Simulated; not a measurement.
Single-point calculation, with input and output: CH6ClGaSi

- system: CH6ClGaSi, multiplicity 3
- method: ROKS PBE/def2-TZVPD

The geometry comes from this level: PBE0-D4/def2-TZVP.

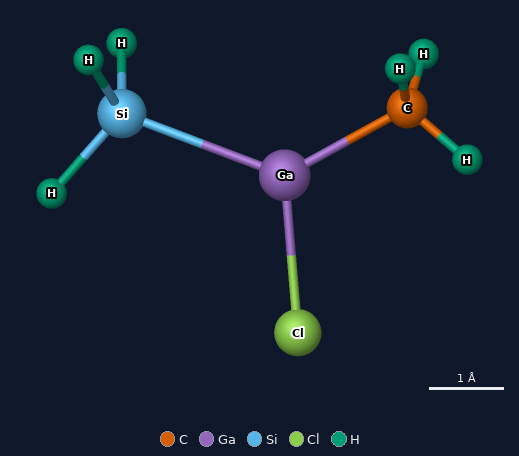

Fig. 1: The structure (ball-and-stick view, seen at a tilt). Sticks mark near contacts.

Input file
```yaml
crystal:
  periodic: [false, false, false]
  atoms:
    - {symbol: C, position_ang: [-0.936723, 1.572857, -0.768968]}
    - {symbol: Ga, position_ang: [-0.435141, -0.284737, -0.397066]}
    - {symbol: Si, position_ang: [1.255844, -1.210218, 1.048325]}
    - {symbol: Cl, position_ang: [-1.602155, -1.764733, -1.471944]}
    - {symbol: H, position_ang: [-0.084693, 2.113824, -1.188543]}
    - {symbol: H, position_ang: [-1.222112, 2.078123, 0.157094]}
    - {symbol: H, position_ang: [-1.768376, 1.614445, -1.471884]}
    - {symbol: H, position_ang: [1.266356, -2.694447, 1.000345]}
    - {symbol: H, position_ang: [1.012962, -0.772991, 2.451567]}
    - {symbol: H, position_ang: [2.597037, -0.703323, 0.643974]}
basis:
  gaussian: {orbitals: def2-TZVPD, final_grid: {core_spheres: 8, valence_spheres: 7, degree: 23}}
magnetization: {spin_polarized: false, initial_magnetization: 2}
hamiltonian: {xc: {name: PBE}}
```

Run as:
```bash
dft run in.yaml --threads 4 --pin off --events-out ev --progress --plain --max-ram 10444MiB
```

Output
```
Functional definition: PBE
  name "PBE"
  cite "Perdew, Burke & Ernzerhof, Phys. Rev. Lett. 77, 3865 (1996) doi:10.1103/PhysRevLett.77.3865"
  parent pbe
  parameter kappa = 0.804
  parameter beta = 0.06672455060314922
  exchange = pbe_x(kappa = kappa, mu = beta*pi^2/3)
  correlation = pbe_c(beta = beta)
1411 factors; their error is unknown
mean field evaluation 1: about -73881.2543 eV, gradient 7.3e1 eV
mean field evaluation 2: about -73850.0196 eV, gradient 1.1e2 eV
mean field evaluation 4: about -73891.4352 eV, gradient 2.2e1 eV
mean field evaluation 8: about -73893.3041 eV, gradient 7.5e-1 eV
mean field evaluation 16: about -73893.2680 eV, gradient 8.0e-4 eV
mean field evaluation 32: about -73889.7045 eV, gradient 1.1e1 eV
mean field evaluation 64: about -73877.4808 eV, gradient 6.6e1 eV
mean field -73893.26804751 eV, -2715.5275140902 hartree, gradient 3.4e-5 eV, S^2 2.000000; 6 other end points of the search recorded, 0 dependent functions left out
reference -73893.26811862 eV, -2715.5275167031 hartree; 38, 36 occupied and 196, 198 virtual orbitals, 1411 factors
Total energy: -73893.26811862 eV, -2715.5275167031 hartree
```

Summary

| quantity | value |
| --- | --- |
| outcome | converged |
| total energy | −73893.2681 eV |
| ⟨S²⟩ | 2.000 |
| SCF solution under orbital rotations | stable |
| hardware | 4 threads of INTEL XEON PLATINUM @ 2.10GHz, 23 GiB of memory available, shared host |
| wall time | 9 s (CPU time 32 s) |
| peak memory | 0.54 GiB |

Hardware: 4 threads of Intel Xeon Platinum 8581C. The machine was shared, and the program was a development build.
